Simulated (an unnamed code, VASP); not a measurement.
# YSi in two plane-wave programs

Wanted: the spread between two codes on one cell, functional and k mesh. The cell comes out of the VASP series on this material, whose earlier steps may have relaxed, scaled or displaced it; both programs get it as it stands.

Main program and level: unnamed code; plane waves, with VASP 6.6.1 beside it; relaxation of cell and atoms at PBEsol with D3(BJ).

## 1. Starting point

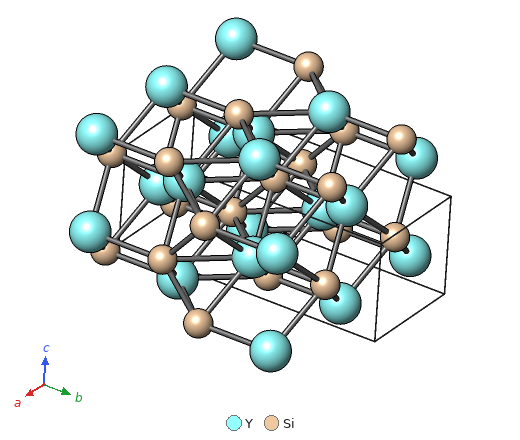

Start, viewed from a free direction; yttrium teal, silicon light orange. 2×1×2 cells are drawn. This picture shows the conventional cell, with its axes. Some periodic images of atoms are drawn too.

As a file:

```
Y Si
1.0
     2.09391   -5.16922    0.00000
     2.09391    5.16922    0.00000
     0.00000    0.00000    3.76302
Y Si
2 2
Direct
  0.85904 0.14096 0.25000
  0.14096 0.85904 0.75000
  0.57630 0.42370 0.25000
  0.42370 0.57630 0.75000
```

## 2. VASP: relaxation of cell and atoms, PBEsol with D3(BJ)

The relaxed volume is the usual yardstick between codes: its relative difference is about their pressure difference at one cell divided by the bulk modulus.

Lines of VASP's logs that name or quote its potential files are left out.

INCAR

```
SYSTEM = YSi
PREC = Accurate
ENCUT = 450
EDIFF = 1E-06
NELM = 100
ISMEAR = 1
SIGMA = 0.15
LREAL = .FALSE.
ALGO = Normal
GGA = PS
IVDW = 12
NBANDS = 21
LORBIT = 11
LWAVE = .FALSE.
LCHARG = .FALSE.
KPAR = 4
IBRION = 2
NSW = 50
ISIF = 3
EDIFFG = -0.01
```

POSCAR

```
YSi
1.0
    2.0939140474     -5.1692233008      0.0000000000
    2.0939140474      5.1692233008      0.0000000000
    0.0000000000      0.0000000000      3.7630233803
Y Si
2 2
Direct
    0.8590437016      0.1409562984      0.2500000000
    0.1409562984      0.8590437016      0.7500000000
    0.5762998703      0.4237001297      0.2500000000
    0.4237001297      0.5762998703      0.7500000000
```

KPOINTS

```
Automatic mesh
0
Gamma
10 10 10
0 0 0
```

The projector-augmented-wave data sets are Y_sv and Si (PBE family, release 64).

Started as:

```console
$ mpirun -np 4 vasp_std
```

Numbers of over 12 decimals in the logs are rounded to 6 here.

The log of the run:

```text
[banner, memory and clock lines left out]
running    4 mpi-ranks, on    1 nodes
 distrk:  each k-point on    1 cores,    4 groups
 distr:  one band on    1 cores,    1 groups

 POSCAR found type information on POSCAR Y Si
 POSCAR found :  2 types and       4 ions
|                                                                             |
|               ----> ADVICE to this user running VASP <----                  |
|                                                                             |
|     You enforced a specific xc type in the INCAR file but a different       |
|     [... a line on the potential file left out ...]
|     I HOPE YOU KNOW WHAT YOU ARE DOING!                                     |
|                                                                             |

 LDA part: xc-table for (Slater+PW92), standard interpolation
 POSCAR, INCAR and KPOINTS ok, starting setup
 FFT: planning ... GRIDC
 FFT: planning ... GRID_SOFT
 FFT: planning ... GRID
 WAVECAR not read
 entering main loop
       N       E                     dE             d eps       ncg     rms          rms(c)
DAV:   1     0.111172767702E+03    0.11117E+03   -0.13417E+04  7812   0.121E+03
DAV:   2    -0.201212400951E+02   -0.13129E+03   -0.12604E+03  9150   0.271E+02
DAV:   3    -0.297476692187E+02   -0.96264E+01   -0.94939E+01 13560   0.481E+01
DAV:   4    -0.301250001406E+02   -0.37733E+00   -0.37629E+00 10121   0.959E+00
DAV:   5    -0.301352507258E+02   -0.10251E-01   -0.10249E-01 11661   0.146E+00    0.449E+01
DAV:   6    -0.289358728967E+02    0.11994E+01   -0.27647E+00  9051   0.761E+00    0.307E+01
DAV:   7    -0.288905836512E+02    0.45289E-01   -0.22511E+00 11862   0.696E+00    0.505E+00
DAV:   8    -0.288230147130E+02    0.67569E-01   -0.61284E-01  8860   0.362E+00    0.138E+00
DAV:   9    -0.288220137687E+02    0.10009E-02   -0.27485E-02 11142   0.955E-01    0.317E-01
DAV:  10    -0.288218634543E+02    0.15031E-03   -0.14592E-03 11001   0.273E-01    0.945E-02
DAV:  11    -0.288218507739E+02    0.12680E-04   -0.86725E-05 11697   0.554E-02    0.508E-02
DAV:  12    -0.288218486404E+02    0.21335E-05   -0.14137E-05  9785   0.231E-02    0.178E-02
DAV:  13    -0.288218488809E+02   -0.24050E-06   -0.28006E-06  8013   0.105E-02
   1 F= -.30523271E+02 E0= -.30524405E+02  d E =-.305233E+02
 curvature:   0.00 expect dE= 0.000E+00 dE for cont linesearch  0.000E+00
 trial: gam= 0.00000 g(F)=  0.199E-05 g(S)=  0.792E-05 ort = 0.000E+00 (trialstep = 0.100E+01)
 search vector abs. value=  0.991E-05
 reached required accuracy - stopping structural energy minimisation
```

Hardware: 4 MPI ranks of AMD EPYC 7R43 (Zen 3), shared host.

Parts of OUTCAR (step 2):

```text
ion  position               nearest neighbor table
   1  0.859  0.141  0.250-   4 2.89   4 2.89   4 2.89   4 2.89   3 2.92   3 3.07   3 3.07   2 3.47
                             2 3.47   2 3.61   2 3.61   2 3.61   2 3.61
   2  0.141  0.859  0.750-   3 2.89   3 2.89   3 2.89   3 2.89   4 2.92   4 3.07   4 3.07   1 3.47
                             1 3.47   1 3.61   1 3.61   1 3.61   1 3.61
   3  0.576  0.424  0.250-   4 2.46   4 2.46   2 2.89   2 2.89   2 2.89   2 2.89   1 2.92   1 3.07
                             1 3.07
   4  0.424  0.576  0.750-   3 2.46   3 2.46   1 2.89   1 2.89   1 2.89   1 2.89   2 2.92   2 3.07
                             2 3.07

  LATTYP: Found a base centered orthorhombic cell.
 ALAT       =     4.1878280948
 B/A-ratio  =     2.4686893463
 C/A-ratio  =     0.8985620458

 Subroutine GETGRP returns: Found  8 space group operations
 (whereof  4 operations were pure point group operations)

The static configuration has the point symmetry C_2h.
 The point group associated with its full space group is D_2h.

 Found    186 irreducible k-points:

   k-points           NKPTS =    186   k-points in BZ     NKDIM =    186   number of bands    NBANDS=     21

   dimension x,y,z NGX =    40 NGY =   40 NGZ =   28
   dimension x,y,z NGXF=    80 NGYF=   80 NGZF=   56

   ENCUT  =  450.0 eV  33.07 Ry    5.75 a.u.   9.65  9.65  6.51*2*pi/ulx,y,z

   NELECT =      30.0000    total number of electrons

 k-points in reciprocal lattice and weights: Automatic mesh
   0.00000000  0.00000000  0.00000000       0.001
   0.10000000  0.00000000  0.00000000       0.004
   0.20000000  0.00000000  0.00000000       0.004
   0.30000000  0.00000000  0.00000000       0.004
   0.40000000  0.00000000  0.00000000       0.004
   0.50000000  0.00000000  0.00000000       0.002
   0.10000000  0.10000000  0.00000000       0.002
   0.20000000  0.10000000  0.00000000       0.004
   0.30000000  0.10000000  0.00000000       0.004
[...]
-0.40000000  0.40000000  0.50000000       0.002
   0.50000000  0.50000000  0.50000000       0.001

 average (electrostatic) potential at core
       1 -33.8611       2 -33.8611       3 -82.8526       4 -82.8526

 E-fermi :   5.8304

 k-point     1 :       0.0000    0.0000    0.0000
  band No.  band energies     occupation
    ...
     10      -0.1899      2.00000
     11       3.0674      2.00000
     12       3.5192      2.00000
     13       4.2517      2.00000
     14       4.4656      2.00000
     15       6.1083     -0.02500
     16       6.7227     -0.00000
     17       7.6895     -0.00000
     18       8.5504     -0.00000
     19       8.5588     -0.00000
    ...

 k-point     2 :       0.1000    0.0000    0.0000
  band No.  band energies     occupation
    ...
     10      -0.1260      2.00000
     11       2.5550      2.00000
     12       3.9445      2.00000
     13       4.1858      2.00000
     14       4.4960      2.00000
     15       6.2320     -0.00101
     16       6.4915     -0.00000
     17       7.3767     -0.00000
     18       7.9272     -0.00000
     19       8.9710      0.00000
    ...

 k-point     3 :       0.2000    0.0000    0.0000
  band No.  band energies     occupation
    ...
     10       0.0424      2.00000
     11       1.9999      2.00000
     12       3.9983      2.00000
     13       4.1974      2.00000
     14       4.3996      2.00000
     15       6.1539     -0.00933
     16       6.8103     -0.00000
     17       7.0282     -0.00000
     18       7.4440     -0.00000
     19       8.2807     -0.00000
    ...

 Edisp (eV)   -1.70142

  Total      -0.00747     0.00404    -0.02418     0.00000    -0.00000     0.00000
  in kB      -0.14700     0.07953    -0.47561     0.00000    -0.00000     0.00000
  external pressure =       -0.18 kB  Pullay stress =        0.00 kB

  energy-cutoff  :      450.00
  volume of cell :       81.46
      direct lattice vectors                 reciprocal lattice vectors
     2.093914047 -5.169223301  0.000000000     0.238787261 -0.096726330  0.000000000
     2.093914047  5.169223301  0.000000000     0.238787261  0.096726330  0.000000000
     0.000000000  0.000000000  3.763023380     0.000000000  0.000000000  0.265743765

 POSITION                                       TOTAL-FORCE (eV/Angst)
 -----------------------------------------------------------------------------------
      2.09391     -3.71195      0.94076         0.000000      0.001176     -0.000000
      2.09391      3.71195      2.82227         0.000000     -0.001176      0.000000
      2.09391     -0.78882      0.94076         0.000000     -0.004387      0.000000
      2.09391      0.78882      2.82227         0.000000      0.004387      0.000000
 -----------------------------------------------------------------------------------
    total drift:                               -0.000000     -0.000000     -0.000000

  FREE ENERGIE OF THE ION-ELECTRON SYSTEM (eV)
  ---------------------------------------------------
  free  energy   TOTEN  =       -30.5232708500 eV

  energy  without entropy=      -30.5266742097  energy(sigma->0) =      -30.52440530

 reached required accuracy - stopping structural energy minimisation

 total charge
# of ion       s       p       d       f       tot
--------------------------------------------------
    1        2.194   6.413   1.136   0.032   9.775
    2        2.194   6.413   1.136   0.032   9.775
    3        0.765   0.930   0.000   0.000   1.695
    4        0.765   0.930   0.000   0.000   1.695
--------------------------------------------------
tot          5.918  14.686   2.272   0.064  22.939

[... 3 further parts left out ...]
```

CONTCAR:

```
YSi
   1.00000000000000
     2.0939140474000002   -5.1692233007999997    0.0000000000000000
     2.0939140474000002    5.1692233007999997    0.0000000000000000
     0.0000000000000000    0.0000000000000000    3.7630233802999999
  Y               Si
     2     2
Direct
     0.8590437016000010    0.1409562983999990    0.2500000000000000
     0.1409562983999990    0.8590437016000010    0.7500000000000000
     0.5762998702999980    0.4237001297000020    0.2500000000000000
     0.4237001297000020    0.5762998702999980    0.7500000000000000
```

## 3. The unnamed code: relaxation of cell and atoms, PBEsol with D3(BJ)

The unnamed code runs on its default PAW (the set named soft_2) files.

The same cell, functional, mesh and smearing now go to the unnamed code, which takes its cutoff from its data sets.

input.yaml

```yaml
crystal:
  lattice:
    - [2.0939140474, -5.1692233008, 0.0]
    - [2.0939140474, 5.1692233008, 0.0]
    - [0.0, 0.0, 3.7630233803]
  atoms:
    - { symbol: "Y", position: [0.8590437016, 0.1409562984, 0.25] }
    - { symbol: "Y", position: [0.1409562984, 0.8590437016, 0.75] }
    - { symbol: Si, position: [0.5762998703, 0.4237001297, 0.25] }
    - { symbol: Si, position: [0.4237001297, 0.5762998703, 0.75] }
hamiltonian:
  xc: pbesol
  pseudopotentials: { kind: paw }
  dispersion: d3bj
kpoints:
  mp_grid: { grid: [10, 10, 10] }
scf:
  occupations: { method: methfessel_paxton, width: 0.15 }
relax:
  f_tol: 0.01
  max_steps: 60
  cell: { stress_tol: 0.05 }
output:
  forces: true
  stress: true
```

Started as:

```console
$ dft run input.yaml --threads 4 --pin off --max-ram 9216MiB --backend cpu --events-out ev --progress --plain --runs-dir out
```

The log of the run:

```text
Engine: dft, aarch64-unknown-linux-gnu
Pseudopotentials: kind: paw
Pseudopotential: Y, paw, valence charge 11, recommended cutoff 420 eV (normal), Y.paw
Pseudopotential: Si, paw, valence charge 4, recommended cutoff 420 eV (normal), Si.paw
Functional definition: PBEsol
  exchange = pbesol_x
  correlation = pbesol_c
Crystal: 4 atoms, lattice volume = 81.461 Å³
Basis set: ecut = 420 eV, 1595 PW (Γ), exchange–correlation on 80×80×54 points (8 copies of the dense FFT grid, shifted against one another)
Bands: 19, of which v1, the nominal top of the filled ones, is band 15 counted from 1 (14 counted from 0)
Symmetry: 8 space group operations
Space group: Cmcm (ITA 63), of the structure as read, at distance tolerance 4.3e-5 Å
k-points: 186 of 1000
Non-local potential: Y, projectors of the file, l = 0: 3, l = 1: 2, l = 2: 2, l = 3: 1
Non-local potential: Si, projectors of the file, l = 0: 2, l = 1: 2, l = 2: 2
PAW form: soft (Blöchl's): semilocal exchange-correlation on the pseudo side does not see the compensation charge
PAW frozen core: Y, regenerated for the run's functional, and the local potential with it (the file was generated under x = pbe(κ = 0.804, μ = 0.219515), c = pbe(β = 0.066725))
PAW frozen core: Si, regenerated for the run's functional, and the local potential with it (the file was generated under x = pbe(κ = 0.804, μ = 0.219515), c = pbe(β = 0.066725))
PAW one-centre angular grid: Y, 590 points (default); XC on 64 Gauss nodes
PAW one-centre angular grid: Si, 110 points (default); XC on 64 Gauss nodes
Initial density: superposition of atomic densities (neutral atoms: chi_scale 0, normalization atom), corrected by the library's trained network
Initial wavefunctions: pseudopotential atomic-orbital guess
Functional: x = pbesol(κ = 0.804, μ = 0.123457), c = pbesol(β = 0.046)
SCF iter   1: F=—  HF=-8838.528983 eV  |F-HF|=—  |Δ(HF+E_count)|=         —  Δρ=2.95e-3  dr2=9.57e-3  ethr=1.77e-3  ⟨swp⟩=5.3  Hψ=17765  notcnv=0
preconditioner: auto → Kerker (q_TF=auto, 2.310 Å⁻¹)  [metal: Δε(μ)=0.020 eV  Ē_g=5.711 eV  σ=0.150 eV  W_gap=0.11  n_scr=12 (ndim 8)  ℏωp=15.4 eV  f_vac=0.000  D(μ)=1.48/eV (n_scr^D=8)]
SCF iter   2: F=—  HF=-8838.526753 eV  |F-HF|=—  |Δ(HF+E_count)|=   2.23e-3  S|Δr|=    0.00e0  Δρ=1.72e-3  dr2=3.41e-3  ethr=3.19e-5  ⟨swp⟩=1.8  Hψ=6053  notcnv=0
SCF iter   3: F=—  HF=-8838.526142 eV  |F-HF|=—  |Δ(HF+E_count)|=   6.10e-4  S|Δr|=    0.00e0  Δρ=2.26e-4  dr2=1.06e-4  ethr=1.14e-5  ⟨swp⟩=2.0  Hψ=4570  notcnv=0
SCF iter   4: F=—  HF=-8838.526116 eV  |F-HF|=—  |Δ(HF+E_count)|=   2.57e-5  S|Δr|=    0.00e0  Δρ=7.26e-5  dr2=6.20e-6  ethr=3.54e-7  ⟨swp⟩=2.0  Hψ=4578  notcnv=0
SCF iter   5: F=—  HF=-8838.526117 eV  |F-HF|=—  |Δ(HF+E_count)|=   3.10e-7  S|Δr|=    0.00e0  Δρ=1.28e-5  dr2=1.68e-7  ethr=2.07e-8  ⟨swp⟩=2.2  Hψ=4627  notcnv=0
SCF iter   6: F=-8838.526117 eV  HF=-8838.526117 eV  |F-HF|=9.06e-10  |Δ(HF+E_count)|=   1.15e-8  S|Δr|=    0.00e0  Δρ=1.97e-6  dr2=2.89e-9  ethr=3.33e-10  ⟨swp⟩=4.0  Hψ=11256  notcnv=0
SCF 1 converged in 6 iterations: F = -8838.526117 eV  dr2 = 2.89e-9
  greatest PAW one-centre occupation: 0.992 electrons in one spin orbital (limit 2), on the Y atom at site 1 (counted from 0), in its partial waves of l = 0
relax step   1: F+E_penalty+E_count = -8838.52611678 eV  Δ(F+E_penalty+E_count) = +0.000e0 eV  max|allowed force component| = 4.277e-3 eV/Å  Δτ_max = 0.0000 Å  P = +0.019 GPa  Ω = 81.461 Å³  (6 SCF iters, dr2 threshold 1.00e-7 eV, accepted)
[...]
relax step   2: F+E_penalty+E_count = -8838.52610871 eV  Δ(F+E_penalty+E_count) = +8.076e-6 eV  max|allowed force component| = 5.459e-3 eV/Å  Δτ_max = 0.0006 Å  P = -0.013 GPa  Ω = 81.483 Å³  energy of the carried Pulay correction = -2.448e-6 eV  (4 SCF iters, dr2 threshold 6.77e-9 eV, rejected (line search))
[...]
relax step   3: F+E_penalty+E_count = -8838.52612114 eV  Δ(F+E_penalty+E_count) = -4.356e-6 eV  max|allowed force component| = 8.121e-4 eV/Å  Δτ_max = 0.0003 Å  P = -0.001 GPa  Ω = 81.476 Å³  energy of the carried Pulay correction = -1.550e-6 eV  (5 SCF iters, accepted)
[...]
relax step   4: F+E_penalty+E_count = -8838.52612250 eV  Δ(F+E_penalty+E_count) = -1.361e-6 eV  max|allowed force component| = 8.113e-4 eV/Å  Δτ_max = 0.0000 Å  P = -0.000 GPa  Ω = 81.476 Å³  stress off target by 2.46e-3 GPa  SCF on the basis re-selected at this cell (its energy is not comparable with the rows above)  (3 SCF iters)
basis re-selected at this cell: Δ(F+E_penalty+E_count) = -1.361e-6 eV, ΔP = +0.000 GPa vs the last step (what re-selecting the basis moved, of the pressure what is left beyond the Pulay correction that the steps carried, after the strain that the cell walked since its last selection, with what the two solves' SCF thresholds leave and, on support functions, any second-order correction that the steps lacked; it is no m [...]
SCF converged after 3 iterations
Stability not checked: this state was not tested for a lower state beside it, because cold or Methfessel-Paxton smearing, or corrected tetrahedra, fill the levels in a way that the test cannot read (fill_not_monotonic; see scf.lower_state_search)
Free energy (F): -8838.526123 eV
Harris-Foulkes:  -8838.526123 eV  (|F-HF|=3.64e-12)
Internal energy: -8838.529530 eV  (E = F + TS)
E sigma→0 (E₀):  -8838.526974 eV
Entropy (-TS):   0.003407 eV (0.852 meV/atom)
Fermi energy:    11.099571 eV
--- Per-component energies (eV) ---
  E_band       = -150.047679
  E_kinetic    = 699.369408
  E_local      = -1140.746005  (includes V_loc(G=0)·N_el)
  E_nonlocal   = 154.860145
  E_hartree    = 373.770753
  E_xc         = -457.943697
  E_vxc        = -496.821098  (∫ρ·V_xc dr)
  E_paw        = -6544.883654  (= ΣΔE_a)
  E_vpaw       = -114.251595  (= ΣTr[D̂ρ^β])
  E_aug_tail   = 0.000018  (compensation charges beyond the density's cutoff)
  E_ewald      = -1921.615514
  E_disp       = -1.701651  (pairwise vdW)
  E_core_change = 0.360667  (= ΣΔE_core)
  E_smearing   = 0.003407  (= −TS)
  E_closure    = 0.000000  (closes the sum)
  Σ components = -8838.526123   (vs F -8838.526123, Δ=0.00e0)
--- Forces (eV/Å), atoms counted from 1 ---
  atom   1  Y      0.00000000     0.00081126     0.00000000
  atom   2  Y     -0.00000000    -0.00081126     0.00000000
  atom   3  Si     0.00000000    -0.00045702     0.00000000
  atom   4  Si    -0.00000000     0.00045702     0.00000000
  max |Σ_I F_I| component: 2.71e-19 eV/Å
--- Stress (GPa, compression-positive) ---
       -0.002462      -0.000000      -0.000000
       -0.000000      -0.001305       0.000000
       -0.000000       0.000000       0.002318
  P = ⅓ Tr σ = -0.0005 GPa (-0.005 kbar)
--- Relaxed structure (3 steps of the walk, 2 accepted, 1 SCFs on fresh bases) ---
  F+E_penalty+E_count = -8838.52612250 eV   max|allowed force component| = 8.113e-4 eV/Å   (the final SCF, on the basis selected at the relaxed cell)
  cell:  # Å, volume = 81.4759 Å³
    - [2.094304, -5.170250, 0.0]
    - [2.094304, 5.170250, 0.0]
    - [0.0, 0.0, 3.762253]
  atoms:
    - { symbol: Y, position: [0.859040, 0.140960, 0.25] }
    - { symbol: Y, position: [0.140960, 0.859040, 0.750000] }
    - { symbol: Si, position: [0.576327, 0.423673, 0.25] }
    - { symbol: Si, position: [0.423673, 0.576327, 0.750000] }
```

Elapsed: 12 s, on 4 threads of Arm Neoverse V2, shared host; peak memory 0.56 GiB; 44 s of CPU time.

## 4. Side by side

Known differences besides the PAW data sets themselves: both relaxations stop at a tolerance, which leaves soft axes loose, and VASP keeps its plane-wave basis; the cutoff is 420 eV in the unnamed code and 450 eV in VASP; the unnamed code makes its cores anew for this functional, VASP keeps those of its PBE data sets; VASP leaves aspherical gradient terms in its spheres out (LASPH is not set), the unnamed code keeps them; the unnamed code adds a Pulay correction to the stress that steers its cell, VASP none. Total energies have different zeros and are not compared.

The two programs side by side:

| quantity | unnamed code | VASP | difference |
| --- | --- | --- | --- |
| volume (Å³) | 81.48 | 81.46 | +0.02 % |
| edge a after relaxation, in the typed setting (Å) | 5.578 | 5.577 | +0.02 % |
| edge c after relaxation, in the typed setting (Å) | 3.762 | 3.763 | -0.02 % |

The walks stopped with 0.00 GPa left in the unnamed code and -0.02 GPa in VASP; each walk ends within a tolerance, so the volume difference is uncertain by about these residues over the bulk modulus, most in soft cells.

## 5. Outcome

```
difference in edge a after relaxation, in the typed setting (relaxation of cell and atoms, PBEsol with D3(BJ)) : 0.020 %
```

**Reading.** The difference in edge a after relaxation, in the typed setting is 0.020 % (relaxation of cell and atoms, PBEsol with D3(BJ)), within the 1.2 % picked in this series as the mark of a large difference, as far as the stopping tolerances let one tell. How closely two codes agree says nothing of how well the functional describes the real material.

[Lines on the potential files, build, host, timing and source positions are cut from VASP's logs without a mark.]

[Logs are printed without paths, hosts, clocks, repeated set-up lines and the standing remarks that a program may print on its own settings, such as how far it seeks lower states.]

[Hosts, paths, dates, database ids (printed as entryN), source tags and the programs' standing remarks are cut or masked in the printed files.]
